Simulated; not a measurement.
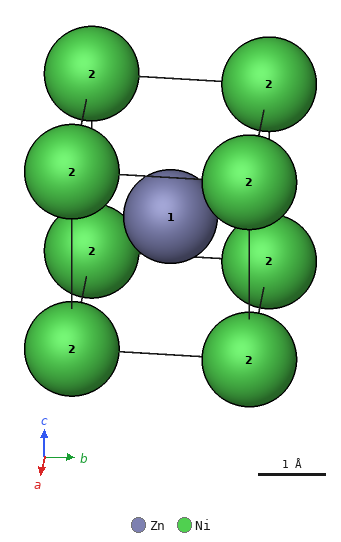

The structure as given in the input (spheres-only view of the cell of the calculation, seen at an oblique angle; atoms are numbered from 1 in the order of the input). An atom can appear more than once, as a periodic image.

# Geometry relaxation, with input and output: ZnNi (part 1 of 2)

ZnNi (2 atoms in the cell), computed with DFT r2SCAN, scalar-relativistic, plane waves, PAW, no spin polarisation.

The structure derives from an entry of the Crystallography Open Database. It belongs to a series of runs on one base structure; here: uniaxial strain along a, b, c and atoms relaxed: +1.0 %. Figures and captions count atoms from 1; the log counts them from 0 in places.

Input file:
```yaml
crystal:
  lattice:
    - [2.719638048, 0.0, 0.0]
    - [0.0, 2.6859791612, 0.0]
    - [0.0, 0.0, 3.1807802394]
  atoms:
    - { symbol: Zn, position: [0.5, 0.5, 0.5] }
    - { symbol: Ni, position: [0.0, 0.0, 0.0] }
basis:
  ecutwfc: 500
kpoints:
  mp_grid: { grid: [20, 20, 16] }
hamiltonian:
  xc: r2scan
scf:
  occupations: { method: gaussian, width: 0.1 }
output:
  forces: true
  stress: true
  eigenvalues: true
  write_density: true
  write_potential: true
  elf: true
  volumetric_format: npy
relax:
  adjacent_minimum: "off"
  f_tol: 0.008
  max_steps: 40
  cell: { stress_tol: 0.015, fix: [a, angles] }
```

Run on 1 thread of Arm Neoverse V2, 24 GiB of memory available, shared host.

Command:
```bash
dft run input.yaml --threads 1 --pin off --max-ram 2560MiB --backend cpu --events-out ev --progress --plain --runs-dir out
```

Log:
```
Engine: dft, aarch64-unknown-linux-gnu
Pseudopotentials: kind: paw
Pseudopotential: Zn, paw, valence charge 12, recommended cutoff 500 eV (meta_gga), Zn.paw
Pseudopotential: Ni, paw, valence charge 18, recommended cutoff 500 eV (meta_gga), Ni.paw
Functional definition: r2SCAN
  parameter k0 = 0.174
  parameter k1 = 0.065
  parameter a1 = 4.9479
  exchange = r2scan_x(k0 = k0, k1 = k1, a1 = a1)
  correlation = r2scan_c
Crystal: 2 atoms, lattice volume = 23.235 Å³
Basis set: ecut = 500 eV, 575 PW (Γ), exchange–correlation on 80×80×96 points (64 copies of the dense FFT grid, shifted against one another)
Bands: 19, of which v1, the nominal top of the filled ones, is band 15 counted from 1 (14 counted from 0)
Symmetry: 8 space group operations
Space group: Pmmm (ITA 47), of the structure as read, at distance tolerance 2.9e-5 Å
k-points: 1089 of 6400
Non-local potential: Zn, projectors of the file, l = 0: 2, l = 1: 2, l = 2: 3, l = 3: 1
Non-local potential: Ni, projectors of the file, l = 0: 3, l = 1: 2, l = 2: 3, l = 3: 1
PAW form: soft (Blöchl's): semilocal exchange-correlation on the pseudo side does not see the compensation charge
PAW frozen core: Zn, regenerated for the run's functional (the file was generated under x = pbe(κ = 0.804, μ = 0.2195149727645171), c = pbe(β = 0.06672455060314922))
PAW frozen core: Ni, regenerated for the run's functional (the file was generated under x = pbe(κ = 0.804, μ = 0.2195149727645171), c = pbe(β = 0.06672455060314922))
PAW one-centre angular grid: Zn, 590 points (default); XC on 261 of its mesh's 2673 points in the sphere
PAW one-centre angular grid: Ni, 590 points (default); XC on 160 Gauss nodes
Initial density: superposition of atomic densities (neutral atoms: chi_scale 0, normalization atom), corrected by the library's trained network
Initial wavefunctions: pseudopotential atomic-orbital guess
Functional: x = r2scan, c = r2scan; τ floored in thin density (d = 2e-4 eV/Å³)
SCF iter   1: F=—  HF=-9171.414968 eV  |F-HF|=—  |Δ(HF+E_count)|=         —  Δρ=2.43e-2  dr2=7.26e-2  dr2_τ=4.31e-2  ethr=1.77e-3  ⟨swp⟩=5.5  Hψ=99382  notcnv=0
preconditioner: auto → none  [metal: Δε(μ)=0.003 eV  Ē_g=12.215 eV  σ=0.100 eV  W_gap=0.02  n_scr=6 (ndim 8)  ℏωp=36.1 eV  f_vac=0.000  D(μ)=0.50/eV (n_scr^D=2)  sad-step TF]
SCF iter   2: F=—  HF=-9171.471094 eV  |F-HF|=—  |Δ(HF+E_count)|=   5.61e-2  Δρ=4.77e-3  dr2=1.53e-3  dr2_τ=5.56e-4  ethr=2.42e-4  ⟨swp⟩=2.5  Hψ=48256  notcnv=0  defer=117
SCF iter   3: F=—  HF=-9171.470310 eV  |F-HF|=—  |Δ(HF+E_count)|=   7.85e-4  Δρ=8.37e-3  dr2=1.12e-2  dr2_τ=4.18e-5  ethr=5.11e-6  ⟨swp⟩=2.1  Hψ=41597  notcnv=0  defer=117
SCF iter   4: F=—  HF=-9171.472257 eV  |F-HF|=—  |Δ(HF+E_count)|=   1.95e-3  Δρ=1.27e-2  dr2=2.55e-2  dr2_τ=6.68e-5  ethr=5.11e-6  ⟨swp⟩=2.1  Hψ=41281  notcnv=0  defer=117  recentre
SCF iter   5: F=—  HF=-9171.468891 eV  |F-HF|=—  |Δ(HF+E_count)|=   3.37e-3  Δρ=2.40e-3  dr2=9.30e-4  dr2_τ=2.34e-5  ethr=5.11e-6  ⟨swp⟩=2.0  Hψ=49737  notcnv=0  defer=116
SCF iter   6: F=—  HF=-9171.468813 eV  |F-HF|=—  |Δ(HF+E_count)|=   7.83e-5  Δρ=8.50e-4  dr2=1.04e-4  dr2_τ=1.56e-6  ethr=3.10e-6  ⟨swp⟩=1.0  Hψ=20631  notcnv=0  defer=116
SCF iter   7: F=—  HF=-9171.468809 eV  |F-HF|=—  |Δ(HF+E_count)|=   4.05e-6  Δρ=2.41e-4  dr2=8.00e-6  dr2_τ=1.16e-7  ethr=3.46e-7  ⟨swp⟩=2.1  Hψ=31989  notcnv=0  defer=116
SCF iter   8: F=—  HF=-9171.468805 eV  |F-HF|=—  |Δ(HF+E_count)|=   4.21e-6  Δρ=2.34e-5  dr2=6.84e-8  dr2_τ=1.28e-9  ethr=3.33e-10  ⟨swp⟩=9.8  Hψ=178075  notcnv=0
SCF iter   9: F=-9171.468805 eV  HF=-9171.468805 eV  |F-HF|=1.20e-10  |Δ(HF+E_count)|=   3.67e-9  Δρ=1.02e-6  dr2=1.05e-10  dr2_τ=7.57e-12  ethr=2.28e-10  ⟨swp⟩=6.8  Hψ=144805  notcnv=0
SCF 1 converged in 9 iterations: F = -9171.468805 eV  dr2 = 1.05e-10
  greatest PAW one-centre occupation: 1.001 electrons in one spin orbital (limit 2), on the Ni atom at site 1 (counted from 0), in its partial waves of l = 1
relax step   1: F+E_penalty+E_count = -9171.46880476 eV  Δ(F+E_penalty+E_count) = +0.000e0 eV  max|allowed force component| = 3.353e-30 eV/Å  Δτ_max = 0.0000 Å  P = -0.811 GPa  Ω = 23.235 Å³  fix = [a, alpha, beta, gamma]  reactions: a -1.847 GPa  (9 SCF iters, dr2 threshold 1.00e-7 eV, accepted)
Crystal: 2 atoms, lattice volume = 23.215 Å³
Initial density: handed on by an earlier stage of this run
Initial wavefunctions: those handed on with the density
iter 1 solved again at ethr=1.35e-8 eV; its pass at ethr=3.10e-3 eV (dr2=4.06e-6 eV) is discarded
SCF iter   1: F=—  HF=-9171.468878 eV  |F-HF|=—  |Δ(HF+E_count)|=         —  Δρ=1.95e-4  dr2=5.04e-6  dr2_τ=4.06e-5  ethr=1.35e-8  ⟨swp⟩=3.1  Hψ=127231  notcnv=0
preconditioner: auto → none  [metal: Δε(μ)=0.004 eV  Ē_g=12.089 eV  σ=0.100 eV  W_gap=0.02  n_scr=6 (ndim 8)  ℏωp=36.1 eV  f_vac=0.000  D(μ)=0.52/eV (n_scr^D=2)]
SCF iter   2: F=—  HF=-9171.468945 eV  |F-HF|=—  |Δ(HF+E_count)|=   6.72e-5  Δρ=2.01e-4  dr2=5.44e-6  dr2_τ=3.18e-8  ethr=1.35e-8  ⟨swp⟩=2.0  Hψ=37164  notcnv=0
SCF iter   3: F=—  HF=-9171.468945 eV  |F-HF|=—  |Δ(HF+E_count)|=   9.37e-8  Δρ=1.75e-4  dr2=4.40e-6  dr2_τ=2.11e-8  ethr=1.35e-8  ⟨swp⟩=3.0  Hψ=37096  notcnv=0
SCF iter   4: F=—  HF=-9171.468945 eV  |F-HF|=—  |Δ(HF+E_count)|=   4.60e-7  Δρ=5.25e-5  dr2=2.57e-7  dr2_τ=9.65e-9  ethr=1.35e-8  ⟨swp⟩=1.1  Hψ=20826  notcnv=0
SCF iter   5: F=-9171.468945 eV  HF=-9171.468945 eV  |F-HF|=4.79e-8  |Δ(HF+E_count)|=   7.35e-8  Δρ=2.79e-5  dr2=9.06e-8  dr2_τ=2.38e-9  ethr=6.67e-10  ⟨swp⟩=10.0  Hψ=158819  notcnv=0
SCF 2 converged in 5 iterations: F = -9171.468945 eV  dr2 = 9.06e-8
relax step   2: F+E_penalty+E_count = -9171.46894472 eV  Δ(F+E_penalty+E_count) = -1.400e-4 eV  max|allowed force component| = 1.262e-29 eV/Å  Δτ_max = 0.0000 Å  P = -0.670 GPa  Ω = 23.215 Å³  energy of the carried Pulay correction = +1.544e-5 eV  fix = [a, alpha, beta, gamma]  reactions: a -1.673 GPa  (5 SCF iters, dr2 threshold 2.00e-7 eV, accepted)
Crystal: 2 atoms, lattice volume = 23.187 Å³
iter 1 solved again at ethr=8.91e-8 eV; its pass at ethr=3.10e-3 eV (dr2=2.67e-5 eV) is discarded
SCF iter   1: F=—  HF=-9171.468587 eV  |F-HF|=—  |Δ(HF+E_count)|=         —  Δρ=5.27e-4  dr2=3.72e-5  dr2_τ=3.42e-4  ethr=8.91e-8  ⟨swp⟩=3.1  Hψ=130553  notcnv=0
preconditioner: auto → none  [metal: Δε(μ)=0.004 eV  Ē_g=12.093 eV  σ=0.100 eV  W_gap=0.02  n_scr=6 (ndim 8)  ℏωp=36.2 eV  f_vac=0.000  D(μ)=0.53/eV (n_scr^D=2)]
SCF iter   2: F=—  HF=-9171.469110 eV  |F-HF|=—  |Δ(HF+E_count)|=   5.23e-4  Δρ=2.94e-4  dr2=6.77e-6  dr2_τ=1.84e-7  ethr=8.91e-8  ⟨swp⟩=2.1  Hψ=37202  notcnv=0
SCF iter   3: F=—  HF=-9171.469114 eV  |F-HF|=—  |Δ(HF+E_count)|=   4.47e-6  Δρ=3.40e-4  dr2=1.64e-5  dr2_τ=9.69e-8  ethr=2.26e-8  ⟨swp⟩=2.0  Hψ=35218  notcnv=0
SCF iter   4: F=—  HF=-9171.469113 eV  |F-HF|=—  |Δ(HF+E_count)|=   1.18e-6  Δρ=1.94e-4  dr2=5.27e-6  dr2_τ=6.05e-8  ethr=2.26e-8  ⟨swp⟩=2.1  Hψ=27613  notcnv=0
SCF iter   5: F=—  HF=-9171.469113 eV  |F-HF|=—  |Δ(HF+E_count)|=   7.01e-8  Δρ=7.03e-5  dr2=4.78e-7  dr2_τ=1.37e-8  ethr=1.76e-8  ⟨swp⟩=1.1  Hψ=21565  notcnv=0
SCF iter   6: F=-9171.469113 eV  HF=-9171.469113 eV  |F-HF|=1.62e-8  |Δ(HF+E_count)|=   1.58e-7  Δρ=2.14e-5  dr2=4.17e-8  dr2_τ=1.46e-9  ethr=6.67e-10  ⟨swp⟩=10.2  Hψ=171205  notcnv=0
SCF 3 converged in 6 iterations: F = -9171.469113 eV  dr2 = 4.17e-8
relax step   3: F+E_penalty+E_count = -9171.46911349 eV  Δ(F+E_penalty+E_count) = -1.688e-4 eV  max|allowed force component| = 8.865e-29 eV/Å  Δτ_max = 0.0000 Å  P = -0.478 GPa  Ω = 23.187 Å³  energy of the carried Pulay correction = +3.769e-5 eV  fix = [a, alpha, beta, gamma]  reactions: a -1.303 GPa  (6 SCF iters, dr2 threshold 2.00e-7 eV, accepted)
Crystal: 2 atoms, lattice volume = 23.174 Å³
iter 1 solved again at ethr=4.32e-9 eV; its pass at ethr=3.10e-3 eV (dr2=1.30e-6 eV) is discarded
SCF iter   1: F=—  HF=-9171.469116 eV  |F-HF|=—  |Δ(HF+E_count)|=         —  Δρ=9.22e-5  dr2=1.23e-6  dr2_τ=4.54e-6  ethr=4.32e-9  ⟨swp⟩=3.4  Hψ=125311  notcnv=0
preconditioner: auto → none  [metal: Δε(μ)=0.004 eV  Ē_g=12.100 eV  σ=0.100 eV  W_gap=0.02  n_scr=6 (ndim 8)  ℏωp=36.2 eV  f_vac=0.000  D(μ)=0.53/eV (n_scr^D=2)]
SCF iter   2: F=—  HF=-9171.469125 eV  |F-HF|=—  |Δ(HF+E_count)|=   9.09e-6  Δρ=1.57e-4  dr2=3.70e-6  dr2_τ=1.21e-8  ethr=4.10e-9  ⟨swp⟩=2.0  Hψ=37070  notcnv=0  recentre
SCF iter   3: F=—  HF=-9171.469124 eV  |F-HF|=—  |Δ(HF+E_count)|=   5.28e-7  Δρ=4.06e-5  dr2=2.14e-7  dr2_τ=1.65e-9  ethr=4.10e-9  ⟨swp⟩=3.0  Hψ=36882  notcnv=0
SCF iter   4: F=—  HF=-9171.469124 eV  |F-HF|=—  |Δ(HF+E_count)|=   3.08e-8  Δρ=1.49e-5  dr2=3.39e-8  dr2_τ=4.24e-10  ethr=7.14e-10  ⟨swp⟩=2.2  Hψ=30929  notcnv=0
SCF iter   5: F=-9171.469124 eV  HF=-9171.469124 eV  |F-HF|=2.87e-9  |Δ(HF+E_count)|=   1.45e-9  Δρ=7.69e-6  dr2=6.96e-9  dr2_τ=1.03e-10  ethr=4.96e-11  ⟨swp⟩=8.4  Hψ=137520  notcnv=0
SCF 4 converged in 5 iterations: F = -9171.469124 eV  dr2 = 6.96e-9
relax step   4: F+E_penalty+E_count = -9171.46912413 eV  Δ(F+E_penalty+E_count) = -1.064e-5 eV  max|allowed force component| = 2.320e-29 eV/Å  Δτ_max = 0.0000 Å  P = -0.384 GPa  Ω = 23.174 Å³  energy of the carried Pulay correction = +4.733e-5 eV  fix = [a, alpha, beta, gamma]  reactions: a -1.240 GPa  (5 SCF iters, dr2 threshold 1.49e-8 eV, accepted)
Crystal: 2 atoms, lattice volume = 23.180 Å³
iter 1 solved again at ethr=6.61e-10 eV; its pass at ethr=3.10e-3 eV (dr2=1.98e-7 eV) is discarded
SCF iter   1: F=—  HF=-9171.469120 eV  |F-HF|=—  |Δ(HF+E_count)|=         —  Δρ=3.62e-5  dr2=1.83e-7  dr2_τ=7.10e-7  ethr=6.61e-10  ⟨swp⟩=3.4  Hψ=125312  notcnv=0
preconditioner: auto → none  [metal: Δε(μ)=0.004 eV  Ē_g=12.099 eV  σ=0.100 eV  W_gap=0.02  n_scr=6 (ndim 8)  ℏωp=36.2 eV  f_vac=0.000  D(μ)=0.53/eV (n_scr^D=2)]
SCF iter   2: F=—  HF=-9171.469121 eV  |F-HF|=—  |Δ(HF+E_count)|=   1.44e-6  Δρ=5.80e-5  dr2=5.02e-7  dr2_τ=1.66e-9  ethr=6.11e-10  ⟨swp⟩=2.0  Hψ=37050  notcnv=0  recentre
SCF iter   3: F=—  HF=-9171.469121 eV  |F-HF|=—  |Δ(HF+E_count)|=   7.35e-8  Δρ=1.66e-5  dr2=3.88e-8  dr2_τ=2.75e-10  ethr=6.11e-10  ⟨swp⟩=3.0  Hψ=37175  notcnv=0
SCF iter   4: F=-9171.469121 eV  HF=-9171.469121 eV  |F-HF|=4.70e-9  |Δ(HF+E_count)|=   6.10e-9  Δρ=5.97e-6  dr2=5.90e-9  dr2_τ=4.26e-11  ethr=2.14e-11  ⟨swp⟩=7.0  Hψ=141459  notcnv=0
SCF 5 converged in 4 iterations: F = -9171.469121 eV  dr2 = 5.90e-9
relax step   5: F+E_penalty+E_count = -9171.46912104 eV  Δ(F+E_penalty+E_count) = +3.093e-6 eV  max|allowed force component| = 3.155e-30 eV/Å  Δτ_max = 0.0000 Å  P = -0.422 GPa  Ω = 23.180 Å³  energy of the carried Pulay correction = +4.348e-5 eV  fix = [a, alpha, beta, gamma]  reactions: a -1.266 GPa  (4 SCF iters, dr2 threshold 6.42e-9 eV, accepted)
Initial wavefunctions: pseudopotential atomic-orbital guess (no wavefunctions were taken with the density)
iter 1 solved again at ethr=1.80e-7 eV; its pass at ethr=3.10e-3 eV (dr2=5.39e-5 eV) is discarded
```

Cost: the r2SCAN cell relaxation behind this (2 atoms in its input) took 5.4 min (wall time) on one thread of Arm Neoverse V2. The machine was shared, and the program was a development build.
